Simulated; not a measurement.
# LiTaO3 (R3c): Te_Ta, q = −1, part 2 of 2

One charge state (−1) of a substitutional impurity in LiTaO3 (R3c), run in a cell of 80 host atoms with 1 Ta taken out and 1 Te put in.

Plane-wave PAW DFT, PBEsol; relaxation and single points of a defect supercell at fixed charge in a uniform background.

So far: Set-up; Relaxation, PBEsol.

### Step 3. Single point

Level of this step: plane-wave PAW DFT, PBEsol; single point of a charged defect supercell on the structure relaxed with PBEsol.

Defect states can disperse in a cell of this size, so the energy is taken again at a 2×2×2 shifted mesh, on the relaxed structure. This run also reports how far each state near the gap is spread.

The sampling is now a 2×2×2 shifted mesh.

The input, qm1.point/input.yaml:

```yaml
crystal:
  checkpoint: "../qm1.relax.run"
  host: checkpoint
total_charge: -1
basis:
  ecutwfc: 420
  xc_grid: 2
hamiltonian:
  xc: pbesol
kpoints:
  mp_grid: { grid: [2, 2, 2], shift: [0.5, 0.5, 0.5] }
scf:
  occupations: { method: fermi_dirac, width: 0.01 }
  max_iter: 80
output:
  forces: true
  eigenvalues: true
  charged_corrections:
    epsilon: [5.06, 5.06, 5.17]
    static_epsilon: [42.66, 42.66, 37.55]
    defect_position: [0.499596, 0.499596, 0.499596]
  eigenstates: { localisation: true }
  populations: true
  band_densities: [{ bands: [v1, v1] }, { bands: [c1, c1] }]
  write_density: true
  write_potential: true
  volumetric_format: npy
checkpoint:
  read: "../qm1.relax.run"
  write: "../qm1.point.run"
  compress: false
  write_wavefunctions: false
  write_every: 100000
```

On the command line:

```console
dft run input.yaml --threads 4 --pin off --max-ram 7536MiB --backend cpu --events-out ev --progress --plain --runs-dir out
```

Numbers of over 12 decimals in the logs are rounded to 6 here.

Log:

```text
[...]
crystal.checkpoint: the structure is that of <dir>, a `relax` run, at its step 10: its result, under pbesol at a charge of -1 e; 80 atoms read, 0 with a starting moment; crystal.structure_sha256 for this input is
[...]
Crystal: 80 atoms, lattice volume = 840.170 Å³
Basis set: ecut = 420 eV, 16399 PW (Γ), exchange–correlation on 150×150×150 points (8 copies of the dense FFT grid, shifted against one another)
Bands: 354, of which v1, the nominal top of the filled ones, is band 274 counted from 1 (273 counted from 0)
Symmetry: 1 space group operations
[...]
k-points: 4 of 8 (time reversal used)
[...]
SCF iter   7: F=-184248.430401 eV  HF=-184248.430401 eV  |F-HF|=4.95e-9  |Δ(HF+E_count)|=   5.55e-8  Δρ=1.35e-6  dr2=1.87e-8  ethr=1.82e-11  ⟨swp⟩=11.2  Hψ=8775  notcnv=0
SCF 1 converged in 7 iterations: F = -184248.430401 eV  dr2 = 1.87e-8
[...]
SCF converged after 7 iterations
Free energy (F): -184248.430401 eV
[...]
Internal energy: -184248.430401 eV  (E = F + TS)
E sigma→0 (E₀):  -184248.430401 eV
Fermi energy:    10.535968 eV
[...]
--- Forces (eV/Å), atoms counted from 1 ---
  atom   1  Li     0.00028245    -0.00078370     0.00554711
  atom   2  Li     0.00087965     0.00068209     0.01768410
  atom   3  Te     0.01926287    -0.00570941     0.00566808
  [... 11 atoms left out ...]
  atom  15  O      0.00707600    -0.02559670    -0.02769885
  [... 14 atoms left out ...]
  atom  30  O     -0.03321183     0.00044704    -0.03150182
  atom  31  Li     0.00230286    -0.00097863     0.00333533
  [... 5 atoms left out ...]
  atom  37  O      0.01572539     0.02361498     0.03348728
  [... 11 atoms left out ...]
  atom  49  O      0.02085589     0.02481162    -0.02628913
  [... 1 atom left out ...]
  atom  51  Li    -0.00405387     0.00607113     0.00584535
  [... 4 atoms left out ...]
  atom  56  O     -0.03576808     0.00043663     0.03138750
  [... 11 atoms left out ...]
  atom  68  O      0.01441937    -0.01677628     0.03535825
  [... 12 atoms left out ...]
  max |Σ_I F_I| component: 7.91e-5 eV/Å
[...]
F Makov-Payne    = n/a  (the rows are of the electrons' constant alone; dft place-levels tells what screens the charge)
[...]
--- Band table (eV) ---
[...]
[... further k-points left out ...]
--- Löwdin populations: 80 sites ---
  site symbol       q [e]
     0     Li      2.2856
     1     Li      2.2867
     2     Te     14.0088
  [... 11 atoms left out ...]
    14      O      6.7748
  [... 14 atoms left out ...]
    29      O      6.7764
    30     Li      2.2896
  [... 5 atoms left out ...]
    36      O      6.8413
  [... 11 atoms left out ...]
    48      O      6.7758
  [... 1 atom left out ...]
    50     Li      2.2897
  [... 4 atoms left out ...]
    55      O      6.8404
  [... 11 atoms left out ...]
    67      O      6.8418
  [... 12 atoms left out ...]
  spilling = 0.005549 (of n_electrons = 548.000000)
--- Band densities, each state counted as filled ---
  window                                       electrons  max residual (eV)  cut levels
  bands: [v1, v1]                               2.000000             2.8e-9           0
  bands: [c1, c1]                               2.000000             7.4e-5           0
```

Elapsed: 1.9 min, on 4 threads of Arm Neoverse V1, shared host; peak memory 5 GiB; 7.5 min of CPU time.

In the SCF lines HF is the Harris–Foulkes energy and dr2 the Hartree energy of the density residual, in eV; the loop may stop once dr2 is under the threshold and the program's other checks hold. Hψ counts applications of the Hamiltonian.

Under PBEsol at a 2×2×2 shifted mesh the largest force component on this structure is 0.14 eV/Å, so it isn't at rest in these settings.

States next to the filling edge at the first k-point, on the run's own zero (eigenstates.tsv). The participation number counts the atoms that a state is spread over, of 80; bands count from 0.

```csv
spin,band,energy (eV),occupation,participation,largest share on,share
both,268,7.505,2.00,37.2,O40,0.05
both,269,7.559,2.00,28.9,O15,0.06
both,270,7.565,2.00,30.0,O56,0.06
both,271,7.659,2.00,44.8,O68,0.04
both,272,7.660,2.00,42.9,O39,0.04
both,273,9.359,2.00,11.4,Te3,0.18
both,274,11.679,0.00,23.6,Ta4,0.10
both,275,11.684,0.00,25.5,Ta74,0.08
both,276,11.765,0.00,28.6,Ta74,0.08
both,277,11.839,0.00,27.8,Ta73,0.09
both,278,11.923,0.00,33.6,Ta73,0.06
```

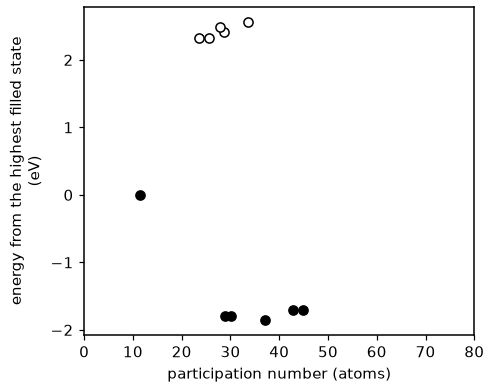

States next to the filling edge at the first k-point: energy against spread. Filled marks are occupied, open marks empty.

Under PBEsol at the first k-point of a 2×2×2 shifted mesh, the highest filled state is spread over 11 of 80 atoms, and the lowest empty one, 2.32 eV above it, is spread over 24 of 80 atoms.

Valence electrons by atom (Löwdin), nearest atoms first, with the excess over far atoms of the same element, which can also hold differences between inequivalent host sites (the log counts sites from 0):

```csv
atom,distance from the centre (Å),electrons,excess
Te3,0.04,14.009,-
O56,2.05,6.840,0.096
O37,2.06,6.841,0.097
O68,2.06,6.842,0.097
O15,2.21,6.775,0.030
O49,2.21,6.776,0.031
O30,2.22,6.776,0.032
Li2,2.94,2.287,0.002
```

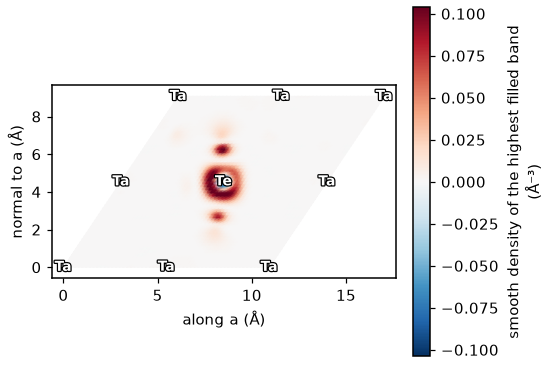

Smooth density of the highest filled band in the ac plane at fractional y = 0.500, through the centre, with atoms of Te and Ta within 0.45 Å of it.

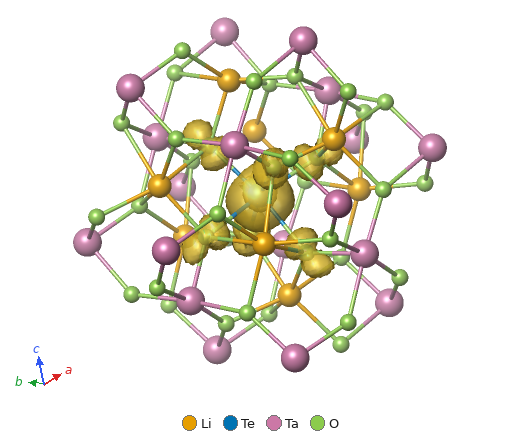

Surfaces of smooth density of the highest filled band = ±0.053 Å⁻³, which hold about 50 % of the integral of its size. The two colours are the two signs. Atoms within 5.5 Å of the centre are drawn.

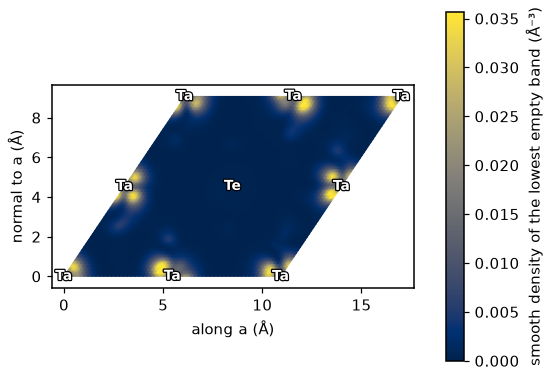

Smooth density of the lowest empty band in the ac plane at fractional y = 0.500, through the centre, with atoms of Te and Ta within 0.45 Å of it.

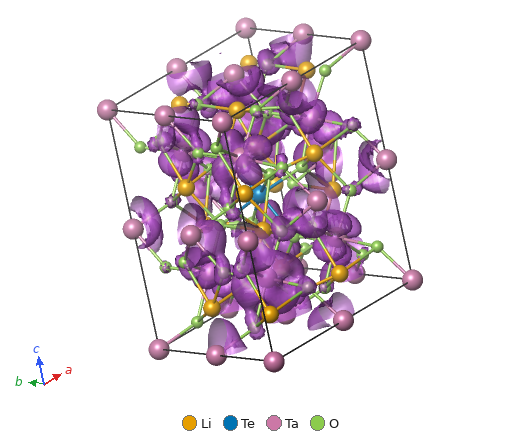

Surface of smooth density of the lowest empty band = 0.0056 Å⁻³, which holds about 70 % of the integral of its size. Bonds to atoms that aren't drawn are left out.

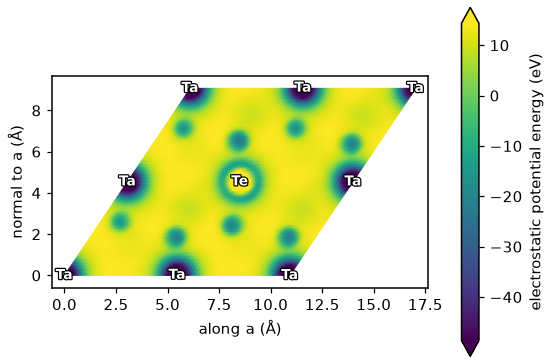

Electrostatic potential energy in the ac plane at fractional y = 0.500, through the centre, with atoms of Te and Ta within 0.45 Å of it. With pseudopotentials it is smooth inside the atoms' cores, unlike the true potential.

From the caveats of place-levels on the PBEsol run of this state at a 2×2×2 shifted mesh, each cut to its opening words:

- charge −1: it parts from the run at its places by a charge that spreads by about 1.6 Å along one vector (1.5 Å or more is wide), by its potential at epsilon [5.06, 5.06, [...]
- charge −1: its displacements don't fall off away from the defect: farther atoms stand 0.035 Å off the host's places

### Step 4. Results

* charge: −1
* total moment: none, the run has no spin polarisation
* energy gained in the first finished relaxation of this state as set up: 2.86 eV, from the randomly displaced start
* largest displacement from the ideal sites: 0.18 Å
* neighbours of Te3: O 2.03, O 2.04, O 2.04, O 2.24, O 2.24, O 2.25 Å
* move of Te3 off its site: 0.03 Å
* highest filled state at the first k-point: spread over 11 of 80 atoms
* lowest empty state at the first k-point: 2.32 eV above it, spread over 24 of 80 atoms

At charge −1 the cell relaxes by 2.86 eV from its start (a figure that depends in part on that start) in its first finished relaxation; after the last one (PBEsol) atoms stand up to 0.18 Å from the ideal sites; at the first k-point the highest filled state is spread over 11 of 80 atoms and the lowest empty one lies 2.32 eV above it. place-levels (PBEsol) holds charge −1 at 0 μB, and puts (0/−1) at 2.09 eV above the valence top, with a gap of 3.85 eV. The energy fell by 2.857 eV from the randomly displaced start; against the sites as typed, O15 ends farthest off, by 0.18 Å, once the mean shift is taken out. Against a neutral run at the same places, place-levels reads the difference in charge as wide (1.63 Å where it is widest against the cell, wide from 1.47 Å); the carrier so read can be that of either run. Limits: PBEsol makes the gap too small and tends to spread out bound carriers; spin–orbit coupling, which can matter with heavy atoms, is left out; force components of up to 0.14 eV/Å remain in a run at the final settings.

[Logs are printed without paths, hosts, clocks, repeated set-up lines and the standing remarks that a program may print on its own settings, such as how far it seeks lower states.]

[Hosts, paths, dates, database ids (printed as entryN), source tags and the programs' standing remarks are cut or masked in the printed files.]

[A defect's name tells the site on which it was built; relaxed atoms can leave that site.]

[For some hosts the program warned that the k-mesh of the response run may be too coarse for force constants and the static dielectric constant; such warnings are not shown here.]
